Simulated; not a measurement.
**LiV2CrO6: single-point calculation (part 1 of 2)**

LiV2CrO6 (P1, 10 atoms in the cell), computed with DFT PBE+U+D3(BJ), scalar-relativistic, plane waves, PAW, Ueff = 3.25 eV on V d; Ueff = 3.7 eV on Cr d, spin-polarised.

The structure derives from a Materials Project entry. Figures and captions count atoms from 1; the log counts them from 0 in places.

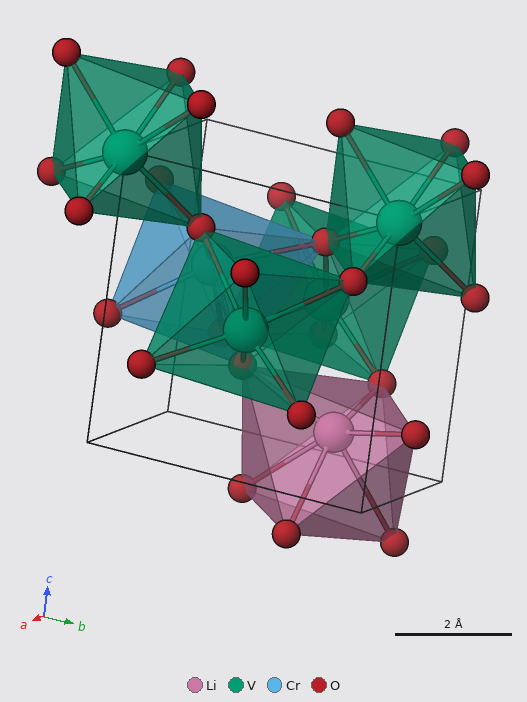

The input geometry (polyhedral view of the cell of the calculation, seen slightly off an axis; polyhedra are completed across the faces of the cell).

**Input file**
```yaml
crystal:
  lattice:
    - [4.9883741066, 0.0, 0.0]
    - [-2.4831547197, 4.42631258, 0.0]
    - [-2.4334003377, -1.4827986319, 4.5792773342]
  atoms:
    - { symbol: Li, position: [0.427811, 0.710789, 0.145794] }
    - { symbol: V, position: [0.984025, 0.991512, 0.989907], spin: 2.0 }
    - { symbol: V, position: [0.002888, 0.506705, 0.507997], spin: 2.0 }
    - { symbol: Cr, position: [0.396214, 0.195194, 0.592447], spin: 3.0 }
    - { symbol: O, position: [0.505886, 0.612516, 0.782263] }
    - { symbol: O, position: [0.884408, 0.268033, 0.788585] }
    - { symbol: O, position: [0.168871, 0.906905, 0.788446] }
    - { symbol: O, position: [0.925631, 0.134402, 0.292596] }
    - { symbol: O, position: [0.170599, 0.788037, 0.303034] }
    - { symbol: O, position: [0.53287, 0.38591, 0.307335] }
basis:
  ecutwfc: 420
kpoints:
  mp_grid: { grid: [6, 4, 4] }
hamiltonian:
  xc: pbe
  dispersion: d3bj
  hubbard:
    sites:
      - { species: V, l: d, u_eff: 3.25 }
      - { species: Cr, l: d, u_eff: 3.7 }
scf:
  occupations: { method: gaussian, width: 0.1 }
  lower_state_search: "off"
output:
  forces: true
  stress: true
  eigenvalues: true
  populations: true
magnetization:
  spin_polarized: true
```

Machine: 2 threads of Intel Xeon @ 2.90GHz (Ice Lake), 16 GiB of memory available, shared host.

Launched with:
```bash
dft run input.yaml --threads 2 --pin off --max-ram 5120MiB --backend cpu --events-out ev --progress --plain --runs-dir out
```

**Output**
```
Li: projections on atomic orbitals take those of the free atom 1s2 2s1, of charge +0.00 (hamiltonian.pseudopotentials.projection_atoms); the dataset's partial waves leave at most 8.9e-11 of an orbital's norm unspanned inside its sphere
V: projections on atomic orbitals take those of the free atom [Ne] 3s2 3p6 3d3 4s2, of charge +0.00 (hamiltonian.pseudopotentials.projection_atoms); the dataset's partial waves leave at most 5.8e-7 of an orbital's norm unspanned inside its sphere
Cr: projections on atomic orbitals take those of the free atom [Ne] 3s2 3p6 3d5 4s1, of charge +0.00 (hamiltonian.pseudopotentials.projection_atoms); the dataset's partial waves leave at most 7.0e-7 of an orbital's norm unspanned inside its sphere
O: projections on atomic orbitals take those of the free atom [He] 2s2 2p4, of charge +0.00 (hamiltonian.pseudopotentials.projection_atoms); the dataset's partial waves leave at most 1.9e-8 of an orbital's norm unspanned inside its sphere
Engine: dft, x86_64-unknown-linux-gnu
Pseudopotentials: kind: paw
Pseudopotential: Li, paw, valence charge 3, recommended cutoff 420 eV (normal), Li.paw
Pseudopotential: V, paw, valence charge 13, recommended cutoff 420 eV (normal), V.paw
Pseudopotential: Cr, paw, valence charge 14, recommended cutoff 420 eV (normal), Cr.paw
Pseudopotential: O, paw, valence charge 6, recommended cutoff 420 eV (normal), O.paw
Functional definition: PBE
  parameter kappa = 0.804
  parameter beta = 0.06672455060314922
  exchange = pbe_x(kappa = kappa, mu = beta*pi^2/3)
  correlation = pbe_c(beta = beta)
Crystal: 10 atoms, lattice volume = 101.111 Å³
Basis set: ecut = 420 eV, 1977 PW (Γ), exchange–correlation on 72×72×80 points (8 copies of the dense FFT grid, shifted against one another)
Bands: 53, of which v1, the nominal top of the filled ones, is band 40 counted from 1 (39 counted from 0)
Symmetry: 1 space group operations
Space group: P1 (ITA 1), of the structure as read, at distance tolerance 4.7e-5 Å
Magnetic group: BNS 1.1 (UNI 1), of the structure as read, at distance tolerance 4.7e-5 Å
k-points: 52 of 96 (time reversal used)
Non-local potential: Li, projectors of the file, l = 0: 3, l = 1: 2, l = 2: 1
Non-local potential: V, projectors of the file, l = 0: 3, l = 1: 2, l = 2: 3, l = 3: 1
Non-local potential: Cr, projectors of the file, l = 0: 3, l = 1: 2, l = 2: 3, l = 3: 1
Non-local potential: O, projectors of the file, l = 0: 2, l = 1: 2, l = 2: 1
PAW form: soft (Blöchl's): semilocal exchange-correlation on the pseudo side does not see the compensation charge
PAW one-centre angular grid: Li, 110 points (default); XC on 64 Gauss nodes
PAW one-centre angular grid: V, 590 points (default); XC on 64 Gauss nodes
PAW one-centre angular grid: Cr, 590 points (default); XC on 64 Gauss nodes
PAW one-centre angular grid: O, 110 points (default); XC on 64 Gauss nodes
Initial density: superposition of atomic densities (chi_scale 0.1, normalization cell, long waves kept (reshape's long-wave potential 0.02 eV rms))
Starting moments: Σ|m| = 7 μB on 3 of 10 sites
Initial wavefunctions: pseudopotential atomic-orbital guess
Functional: x = pbe(κ = 0.804, μ = 0.2195149727645171), c = pbe(β = 0.06672455060314922)
SCF iter   1: F=—  HF=-12810.698929 eV  |F-HF|=—  |Δ(HF+E_count)|=         —  Δρ=5.03e-2 (↑3.84e-2 ↓5.03e-2)  dr2=4.46e0  dr2_m=9.25e-1  M=5.000 μB ∫|m|=7.555 μB  β_m=0.30  ethr=3.10e-3  ⟨swp⟩=6.3  Hψ=18892  notcnv=0
preconditioner: auto → Kerker (q_TF=auto, 2.618 Å⁻¹)  [metal: Δε(μ)=0.003 eV  Ē_g=9.990 eV  σ=0.100 eV  W_gap=0.02  n_scr=26 (ndim 8)  ℏωp=26.9 eV  f_vac=0.000  D(μ)=4.64/eV (n_scr^D=46)]
spin=Collinear: Kerker preconditioning applied to the charge; magnetization (m = ρ↑ − ρ↓) channel mixes plain (no charge-response kernel on spin).
SCF iter   2: F=—  HF=-12811.380251 eV  |F-HF|=—  |Δ(HF+E_count)|=   6.81e-1  Δρ=3.52e-2 (↑3.36e-2 ↓3.52e-2)  dr2=1.26e0  dr2_m=7.29e-1  M=5.000 μB ∫|m|=7.217 μB  β_m=0.30  ethr=3.10e-3  ⟨swp⟩=2.0  Hψ=7435  notcnv=0  defer=401
SCF iter   3: F=—  HF=-12811.925592 eV  |F-HF|=—  |Δ(HF+E_count)|=   5.45e-1  Δρ=2.61e-2 (↑2.41e-2 ↓2.61e-2)  dr2=8.18e-1  dr2_m=3.70e-1  M=5.000 μB ∫|m|=7.144 μB  β_m=0.30  ethr=1.59e-3  ⟨swp⟩=2.3  Hψ=6175  notcnv=0  defer=408
SCF iter   4: F=—  HF=-12812.323082 eV  |F-HF|=—  |Δ(HF+E_count)|=   3.97e-1  Δρ=2.35e-2 (↑2.35e-2 ↓1.51e-2)  dr2=4.63e-1  dr2_m=2.69e-1  M=5.000 μB ∫|m|=7.035 μB  β_m=0.30  ethr=1.04e-3  ⟨swp⟩=2.2  Hψ=9827  notcnv=0  defer=428
SCF iter   5: F=—  HF=-12812.569350 eV  |F-HF|=—  |Δ(HF+E_count)|=   2.46e-1  Δρ=1.80e-2 (↑1.80e-2 ↓1.10e-2)  dr2=9.04e-2  dr2_m=1.69e-1  M=5.000 μB ∫|m|=6.894 μB  β_m=0.30  ethr=5.86e-4  ⟨swp⟩=2.0  Hψ=6749  notcnv=0  defer=483
SCF iter   6: F=—  HF=-12812.786227 eV  |F-HF|=—  |Δ(HF+E_count)|=   2.17e-1  Δρ=1.54e-2 (↑1.54e-2 ↓9.06e-3)  dr2=6.80e-2  dr2_m=1.28e-1  M=5.000 μB ∫|m|=6.777 μB  β_m=0.30  ethr=1.14e-4  ⟨swp⟩=2.5  Hψ=9854  notcnv=0  defer=513
SCF iter   7: F=—  HF=-12812.955988 eV  |F-HF|=—  |Δ(HF+E_count)|=   1.70e-1  Δρ=1.05e-2 (↑1.05e-2 ↓9.11e-3)  dr2=1.20e-2  dr2_m=8.48e-2  M=5.000 μB ∫|m|=6.682 μB  β_m=0.30  ethr=8.61e-5  ⟨swp⟩=2.0  Hψ=9562  notcnv=0  defer=521
SCF iter   8: F=—  HF=-12813.085171 eV  |F-HF|=—  |Δ(HF+E_count)|=   1.29e-1  Δρ=8.59e-3 (↑8.59e-3 ↓7.95e-3)  dr2=4.72e-3  dr2_m=6.20e-2  M=5.000 μB ∫|m|=6.569 μB  β_m=0.30  ethr=1.52e-5  ⟨swp⟩=2.0  Hψ=9436  notcnv=0  defer=522
SCF iter   9: F=—  HF=-12813.175041 eV  |F-HF|=—  |Δ(HF+E_count)|=   8.99e-2  Δρ=7.22e-3 (↑7.22e-3 ↓7.07e-3)  dr2=2.46e-3  dr2_m=4.68e-2  M=5.000 μB ∫|m|=6.465 μB  β_m=0.30  ethr=5.98e-6  ⟨swp⟩=2.0  Hψ=9097  notcnv=0  defer=522
SCF iter  10: F=—  HF=-12813.238909 eV  |F-HF|=—  |Δ(HF+E_count)|=   6.39e-2  Δρ=7.67e-3 (↑7.67e-3 ↓5.27e-3)  dr2=7.85e-3  dr2_m=3.83e-2  M=5.000 μB ∫|m|=6.356 μB  β_m=0.30  ethr=3.12e-6  ⟨swp⟩=2.0  Hψ=8998  notcnv=0  defer=519
SCF iter  11: F=—  HF=-12813.282186 eV  |F-HF|=—  |Δ(HF+E_count)|=   4.33e-2  Δρ=7.00e-3 (↑7.00e-3 ↓4.36e-3)  dr2=9.18e-3  dr2_m=2.94e-2  M=5.000 μB ∫|m|=6.268 μB  β_m=0.30  ethr=3.12e-6  ⟨swp⟩=2.0  Hψ=8615  notcnv=0  defer=519
Mixer restart at iter 11: flushing history
spin-set hold released at iteration 11 (site moments contracting): the magnetisation degrees of freedom join the quasi-Newton model from the next iteration; the mixer history was flushed
SCF iter  12: F=—  HF=-12813.310556 eV  |F-HF|=—  |Δ(HF+E_count)|=   2.84e-2  Δρ=5.85e-3 (↑5.85e-3 ↓3.94e-3)  dr2=5.22e-3  dr2_m=2.17e-2  M=5.000 μB ∫|m|=6.196 μB  β_m=0.50  ethr=3.12e-6  ⟨swp⟩=2.0  Hψ=8791  notcnv=0  defer=517
SCF iter  13: F=—  HF=-12813.363745 eV  |F-HF|=—  |Δ(HF+E_count)|=   5.32e-2  Δρ=3.43e-3 (↑3.43e-3 ↓1.47e-3)  dr2=6.43e-3  dr2_m=5.28e-3  M=5.000 μB ∫|m|=5.919 μB  β_m=0.68  ethr=3.12e-6  ⟨swp⟩=2.5  Hψ=10115  notcnv=0  defer=515
SCF iter  14: F=—  HF=-12813.369076 eV  |F-HF|=—  |Δ(HF+E_count)|=   5.33e-3  Δρ=1.43e-3 (↑8.17e-4 ↓1.43e-3)  dr2=2.31e-3  dr2_m=6.45e-4  M=5.000 μB ∫|m|=5.772 μB  β_m=0.83  ethr=3.12e-6  ⟨swp⟩=2.3  Hψ=9862  notcnv=0  defer=500
SCF iter  15: F=—  HF=-12813.369899 eV  |F-HF|=—  |Δ(HF+E_count)|=   8.23e-4  Δρ=4.98e-4 (↑4.98e-4 ↓2.42e-4)  dr2=2.32e-4  dr2_m=8.77e-5  M=5.000 μB ∫|m|=5.752 μB  β_m=0.84  ethr=2.92e-6  ⟨swp⟩=2.0  Hψ=7694  notcnv=0  defer=492
SCF iter  16: F=—  HF=-12813.370023 eV  |F-HF|=—  |Δ(HF+E_count)|=   1.24e-4  Δρ=2.71e-4 (↑2.71e-4 ↓1.75e-4)  dr2=1.44e-4  dr2_m=1.30e-5  M=5.000 μB ∫|m|=5.737 μB  β_m=0.80  ethr=2.93e-7  ⟨swp⟩=2.0  Hψ=8255  notcnv=0  defer=493
SCF iter  17: F=—  HF=-12813.370037 eV  |F-HF|=—  |Δ(HF+E_count)|=   1.41e-5  Δρ=1.84e-4 (↑1.84e-4 ↓5.67e-5)  dr2=2.93e-5  dr2_m=7.26e-6  M=5.000 μB ∫|m|=5.732 μB  β_m=0.90  ethr=1.82e-7  ⟨swp⟩=2.0  Hψ=7906  notcnv=0  defer=494
SCF iter  18: F=—  HF=-12813.370104 eV  |F-HF|=—  |Δ(HF+E_count)|=   6.70e-5  Δρ=1.79e-4 (↑1.79e-4 ↓7.03e-5)  dr2=2.94e-5  dr2_m=6.19e-6  M=5.000 μB ∫|m|=5.731 μB  β_m=0.95  ethr=3.71e-8  ⟨swp⟩=2.0  Hψ=8801  notcnv=0  defer=517
SCF iter  19: F=—  HF=-12813.370226 eV  |F-HF|=—  |Δ(HF+E_count)|=   1.22e-4  Δρ=1.38e-4 (↑1.38e-4 ↓4.07e-5)  dr2=1.20e-5  dr2_m=4.11e-6  M=5.000 μB ∫|m|=5.731 μB  β_m=0.98  ethr=3.71e-8  ⟨swp⟩=2.0  Hψ=8851  notcnv=0  defer=517
SCF iter  20: F=—  HF=-12813.370338 eV  |F-HF|=—  |Δ(HF+E_count)|=   1.12e-4  Δρ=1.08e-4 (↑1.08e-4 ↓3.10e-5)  dr2=1.03e-5  dr2_m=2.43e-6  M=5.000 μB ∫|m|=5.732 μB  β_m=0.99  ethr=1.52e-8  ⟨swp⟩=2.2  Hψ=8930  notcnv=0  defer=517
SCF iter  21: F=—  HF=-12813.370391 eV  |F-HF|=—  |Δ(HF+E_count)|=   5.33e-5  Δρ=1.03e-4 (↑1.03e-4 ↓3.23e-5)  dr2=1.32e-5  dr2_m=1.91e-6  M=5.000 μB ∫|m|=5.733 μB  β_m=0.38  ethr=1.31e-8  ⟨swp⟩=2.0  Hψ=9022  notcnv=0  defer=517
SCF iter  22: F=—  HF=-12813.370428 eV  |F-HF|=—  |Δ(HF+E_count)|=   3.68e-5  Δρ=5.99e-5 (↑5.99e-5 ↓2.03e-5)  dr2=3.60e-6  dr2_m=8.66e-7  M=5.000 μB ∫|m|=5.732 μB  β_m=0.64  ethr=1.31e-8  ⟨swp⟩=2.0  Hψ=8924  notcnv=0  defer=517
SCF iter  23: F=—  HF=-12813.370470 eV  |F-HF|=—  |Δ(HF+E_count)|=   4.22e-5  Δρ=3.51e-5 (↑3.51e-5 ↓1.19e-5)  dr2=1.28e-6  dr2_m=2.80e-7  M=5.000 μB ∫|m|=5.731 μB  β_m=0.92  ethr=4.56e-9  ⟨swp⟩=2.9  Hψ=9316  notcnv=0  defer=517
SCF iter  24: F=—  HF=-12813.370478 eV  |F-HF|=—  |Δ(HF+E_count)|=   7.54e-6  Δρ=3.04e-5 (↑3.04e-5 ↓1.06e-5)  dr2=1.32e-6  dr2_m=1.42e-7  M=5.000 μB ∫|m|=5.731 μB  β_m=0.96  ethr=1.62e-9  ⟨swp⟩=2.8  Hψ=9344  notcnv=0  defer=517
SCF iter  25: F=—  HF=-12813.370479 eV  |F-HF|=—  |Δ(HF+E_count)|=   8.46e-7  Δρ=1.77e-5 (↑1.77e-5 ↓3.80e-6)  dr2=2.02e-7  dr2_m=7.02e-8  M=5.000 μB ∫|m|=5.731 μB  β_m=0.98  ethr=1.62e-9  ⟨swp⟩=2.0  Hψ=8464  notcnv=0  defer=515
SCF iter  26: F=—  HF=-12813.370479 eV  |F-HF|=—  |Δ(HF+E_count)|=   6.49e-7  Δρ=1.61e-5 (↑1.61e-5 ↓7.90e-6)  dr2=3.33e-7  dr2_m=4.52e-8  M=5.000 μB ∫|m|=5.731 μB  β_m=0.99  ethr=1.27e-10  ⟨swp⟩=10.7  Hψ=22649  notcnv=0
SCF iter  27: F=—  HF=-12813.370480 eV  |F-HF|=—  |Δ(HF+E_count)|=   5.71e-7  Δρ=1.46e-5 (↑1.46e-5 ↓7.17e-6)  dr2=3.04e-7  dr2_m=3.25e-8  M=5.000 μB ∫|m|=5.731 μB  β_m=0.99  ethr=2.55e-10  ⟨swp⟩=2.0  Hψ=8778  notcnv=0
SCF iter  28: F=—  HF=-12813.370481 eV  |F-HF|=—  |Δ(HF+E_count)|=   8.15e-7  Δρ=1.22e-5 (↑1.22e-5 ↓6.62e-6)  dr2=2.81e-7  dr2_m=1.78e-8  M=5.000 μB ∫|m|=5.731 μB  β_m=0.99  ethr=2.55e-10  ⟨swp⟩=2.1  Hψ=8847  notcnv=0
SCF iter  29: F=—  HF=-12813.370481 eV  |F-HF|=—  |Δ(HF+E_count)|=   2.87e-7  Δρ=8.43e-6 (↑8.43e-6 ↓5.29e-6)  dr2=1.59e-7  dr2_m=8.04e-9  M=5.000 μB ∫|m|=5.731 μB  β_m=0.98  ethr=2.55e-10  ⟨swp⟩=2.0  Hψ=8830  notcnv=0
SCF iter  30: F=-12813.370481 eV  HF=-12813.370481 eV  |F-HF|=8.86e-9  |Δ(HF+E_count)|=   6.45e-8  Δρ=5.20e-6 (↑5.20e-6 ↓2.42e-6)  dr2=3.80e-8  dr2_m=5.06e-9  M=5.000 μB ∫|m|=5.731 μB  ethr=1.27e-10  ⟨swp⟩=4.4  Hψ=17531  notcnv=0
SCF 1 converged in 30 iterations: F = -12813.370481 eV  dr2 = 3.80e-8
  greatest PAW one-centre occupation: 1.000 electrons in one spin orbital (limit 2), on the Cr atom at site 3 (counted from 0), in its partial waves of l = 0
```

Cost: the PBE+U+D3(BJ) single point behind this (10 atoms in its input) needed 73 s of wall time on 2 threads of Intel Xeon Platinum 8375C (Ice Lake). The machine was shared, and the program was a development build.
